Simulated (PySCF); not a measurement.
# One shape, several levels: H2O+ (SMILES [OH2+])

Wanted: a comparison of 6 runs (UB2PLYP/6-31G*, UPBE/6-31G*, UMP2/6-31G*, NEVPT2(3,3)/6-31G*, NEVPT2(7,6)/6-31G*, ROCCSD(T)/6-31G*) of H2O+. The job is set up through a Python script.

The calculation is run with PySCF 2.14.0.

6 further runs of the same task are left out: 1 that didn't finish, 5 set aside as unsound or not needed.

**Experimental background.**

Rovibronic levels of the Ã⁺ state were measured by PFI-ZEKE photoelectron spectroscopy on a supersonic beam of water in rare gas [1]. Relative to the ground level of the cation, and with linear-molecule bending labels, the term values include 12493.9 ± 1.1 cm⁻¹ for an N = 1 level of Π(060), 13408.8 ± 1.1 cm⁻¹ for the 0₀₀ level of Σ(070) and 14334.4 ± 1.1 cm⁻¹ for the 1₁₁ level of Π(080), F₁ component [1]. These three agree within 1 cm⁻¹ with earlier experimental values tabulated in the same paper [1]. A level at 9920.5 ± 1.1 cm⁻¹ is assigned tentatively to 1₀₁ of Σ(030), from the only line observed and by analogy with Σ(070) [1]. All four levels contain several quanta of bending, so none of them gives the separation of the two potential minima; the matching calculation is one of rovibronic levels with Renner–Teller coupling, not a difference of static energies.

The geometry was retrieved by laser-induced electron diffraction (FT-LIED) on isolated molecules in a 3.2 µm laser field [2]. At 3.4 V/Å, Gaussian fits to the Fourier spectrum give an O–H distance of 1.24 ± 0.08 Å and an H–H distance of 2.04 ± 0.08 Å, from which the H–O–H angle is 111 ± 7° [2]. At 2.5, 3.1 and 3.8 V/Å the O–H distances are 1.14, 1.21 and 1.35 Å, with angles of 115, 117 and 109° [2]. The retrieved bond length rises with field, though the steps between neighbouring fields are comparable with the uncertainty quoted at 3.4 V/Å; the angles differ by little more than the uncertainty quoted at 3.4 V/Å. These are structures of the field-dressed cation: the usual field-free bond length is about 1.0 Å, so a calculation without the field should give a distinctly shorter bond.

Sources

[1] "High-resolution photoelectron-spectroscopic investigation of the H$_2$O$^+$ cation in its ${\mathrm {\tilde A^+}}$ electronic state" (2017, arXiv:1705.00974)
[2] "Imaging an isolated water molecule using a single electron wave packet" (2019, arXiv:1906.06998)

The runs below aren't set against these values.

### 1 The structure to begin with

The species is H2O+ (3 atoms), meant as a doublet with charge +1. As SMILES, `[OH2+]`. The O1–H2 distance was set to 1.205 Å, away from the relaxed value.

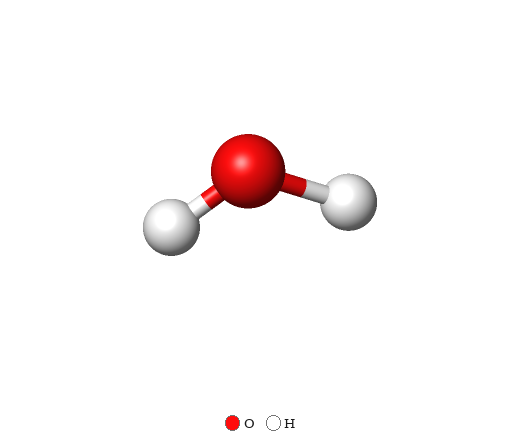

Viewed from a chosen angle; oxygen red, hydrogen white.

### 2 A single-point energy at UB2PLYP/6-31G(d) (spherical functions) (run 1)

calc.py

```python
from pyscf import gto, dft, mp

mol = gto.M(
    atom='''
O       -0.407266       0.072845      -0.211758
H        0.490020       0.658280       0.340630
H       -0.381826      -0.926265      -0.312998
''',
    charge=1,
    max_memory=1860,
    verbose=3,
    basis='6-31g*',
    spin=1,
)

mf = dft.UKS(mol)
mf.xc = '0.53*HF + 0.47*B88, 0.73*LYP'
mf.conv_tol = 1e-10
mf.grids.level = 5
mf.kernel()
if not mf.converged:
    mf = mf.newton().run(mf.mo_coeff, mf.mo_occ)

pt = mp.MP2(mf, frozen=1).run()
energy = mf.e_tot + 0.27 * pt.e_corr
print('PT2 part  %.8f' % (0.27 * pt.e_corr))
print('Final energy', energy)
```

On the command line:

```sh
$ OMP_NUM_THREADS=1 python calc.py
```

What it wrote:

```text
WARN: HOMO -0.421054903522299 >= LUMO -0.4210549035223

converged SCF energy = -75.8208125048488  <S^2> = 0.75620903  2S+1 = 2.0061994
E(UMP2) = -75.9948609090107  E_corr = -0.174048404161831
E(SCS-UMP2) = -75.994651192817  E_corr = -0.173838687968196
PT2 part  -0.04699307
Final energy -75.86780557397253
```

Wall time 2.4 s (1 thread of Arm Neoverse V1, shared host); peak memory 0.18 GiB.

### 3 The energy at UPBE/6-31G(d) (spherical functions) (run 2)

mol.xyz

```xyz
3

O     -0.407266     0.072845    -0.211758
H      0.490020     0.658280     0.340630
H     -0.381826    -0.926265    -0.312998
```

job.py

```python
from pyscf import gto, dft

mol = gto.M(
    atom='mol.xyz',
    charge=1,
    spin=1,
    verbose=3,
    basis='6-31g*',
    max_memory=1860,
)

mf = dft.UKS(mol)
mf.xc = 'pbe'
mf.grids.level = 5
mf.conv_tol = 1e-10
mf.kernel()
if not mf.converged:
    mf = mf.newton().run(mf.mo_coeff, mf.mo_occ)

energy = mf.e_tot
print('Final energy', energy)
```

On the command line:

```sh
$ OMP_NUM_THREADS=1 python job.py
```

What it wrote:

```text
converged SCF energy = -75.8541390485902  <S^2> = 0.75313316  2S+1 = 2.0031307
Final energy -75.85413904859017
```

It took 2.2 s on 1 thread of Arm Neoverse V1, shared host; peak memory 0.17 GiB.

Runs 3 to 5 aren't shown in full; the table further down has their settings and results.

### 4 The energy at ROCCSD(T)/6-31G(d) (spherical functions) (run 6)

run.py

```python
from pyscf import gto, scf, cc

mol = gto.M(
    atom='O -0.407266 0.072845 -0.211758; H 0.490020 0.658280 0.340630; H -0.381826 -0.926265 -0.312998',
    charge=1,
    max_memory=1860,
    basis='6-31g*',
    spin=1,
    verbose=4,
)

myscf = scf.ROHF(mol)
myscf.conv_tol = 1e-10
myscf.kernel()
if not myscf.converged:
    myscf = myscf.newton().run(myscf.mo_coeff, myscf.mo_occ)

mycc = cc.CCSD(myscf, frozen=1)
mycc.kernel()
e_t = mycc.ccsd_t()
energy = mycc.e_tot + e_t
print('E = %.10f Eh' % energy)
```

On the command line:

```sh
$ OMP_NUM_THREADS=1 python run.py
```

What it wrote:

```text
PySCF version 2.14.0

[INPUT] num. atoms = 3
[INPUT] num. electrons = 9
[INPUT] charge = 1
[INPUT] spin (= nelec alpha-beta = 2S) = 1
[INPUT] symmetry False subgroup None
[INPUT] Mole.unit = angstrom
[INPUT] Symbol           X                Y                Z      unit          X                Y                Z       unit  Magmom
[INPUT]  1 O     -0.407266000000   0.072845000000  -0.211758000000 AA   -0.769621199847   0.137657099544  -0.400164624686 Bohr   0.0
[INPUT]  2 H      0.490020000000   0.658280000000   0.340630000000 AA    0.926003595559   1.243968913279   0.643697409811 Bohr   0.0
[INPUT]  3 H     -0.381826000000  -0.926265000000  -0.312998000000 AA   -0.721546567238  -1.750387168770  -0.591480497537 Bohr   0.0

nuclear repulsion = 8.00146957988107
number of shells = 10
number of NR pGTOs = 35
number of NR cGTOs = 18
basis = 6-31g*
ecp = {}

[... 37 lines left out ...]
converged SCF energy = -75.5815992789851
[... 1 line left out ...]
WARN: RCCSD method does not support ROHF method. ROHF object is converted to UHF object and UCCSD method is called.
[... 12 lines left out ...]
Init t2, MP2 energy = -0.145781514181605
[... 13 lines left out ...]
UCCSD converged
[... 2 lines left out ...]
E = -75.7494393967 Eh
```

Run time: 0.91 s. Hardware: 1 thread of Arm Neoverse V1, shared host; peak memory 0.12 GiB.

### 5 All runs side by side

| run | level | frozen core orbitals | integration grid | energy (Eh) | ⟨S²⟩ | wall time |
| --- | --- | --- | --- | --- | --- | --- |
| 1 | UB2PLYP/6-31G* (spherical functions) | 1 | 5 | -75.867806 | 0.756 | 2.4 s |
| 2 | UPBE/6-31G* (spherical functions) | – | 5 | -75.854139 | 0.753 | 2.2 s |
| 3 | UMP2/6-31G* (spherical functions) | 1 | – | -75.730357 | 0.763 | 0.76 s |
| 4 | NEVPT2(3,3)/6-31G* (spherical functions) | – | – | -75.737057 | – | 0.88 s |
| 5 | NEVPT2(7,6)/6-31G* (spherical functions) | – | – | -75.733881 | – | 1.7 s |
| 6 | ROCCSD(T)/6-31G* (spherical functions) | 1 | – | -75.749439 | 0.750 | 0.91 s |

### 6 Outcome

| quantity | value |
| --- | --- |
| run 6: total energy | -75.74944 Eh |
| run 6: correlation energy (1 core orbital frozen) | -167.8 mEh |
| run 6: (T) correction | -1.81 mEh |
| run 6: ⟨S²⟩ of the reference determinant | 0.750 |
| run 6: T1 diagnostic | 0.017 |

Totals of different functionals can't be ranked against each other. All runs together took 8.9 s, the longest 2.4 s.
